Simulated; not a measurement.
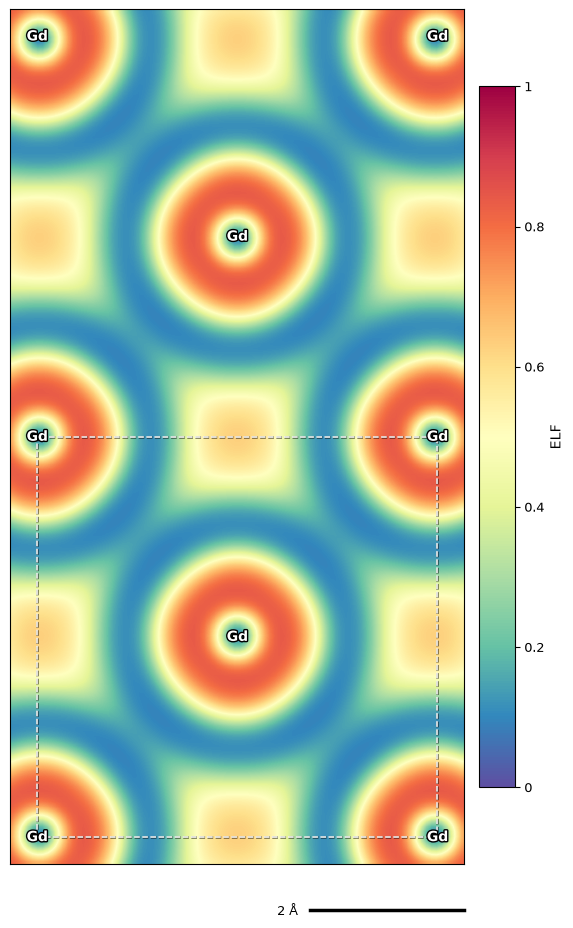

Figure. Gd. ELF on the (010) plane of the conventional cell.

Space group Fm-3m; a structure from a database of computed crystals, not necessarily the ambient phase; computed pressure about −3 GPa in this cell; computed without spin polarisation.

All numbers below come from an electronic-structure code, DFT, PBE, PAW with the program's default frozen-core files, scalar-relativistic.

In a PAW calculation such maps are meaningful between the atoms, not at the nuclei.

Describe what can be read from this map.

Answer. The plane passes through Gd nuclei.
Gd–Gd (3.66 Å): the ELF is about 0.15 at the midpoint (no shared electron pair shows on this line).
The features right at Gd lie inside the PAW spheres, where the map follows smoothed inner orbitals and isn't to be read closely.

Run time: the run behind this took 2.8 s (wall time) on one thread of Arm Neoverse V1, with a peak memory of 0.3 GiB. The host was shared, so the time is rough. The program was a development build.
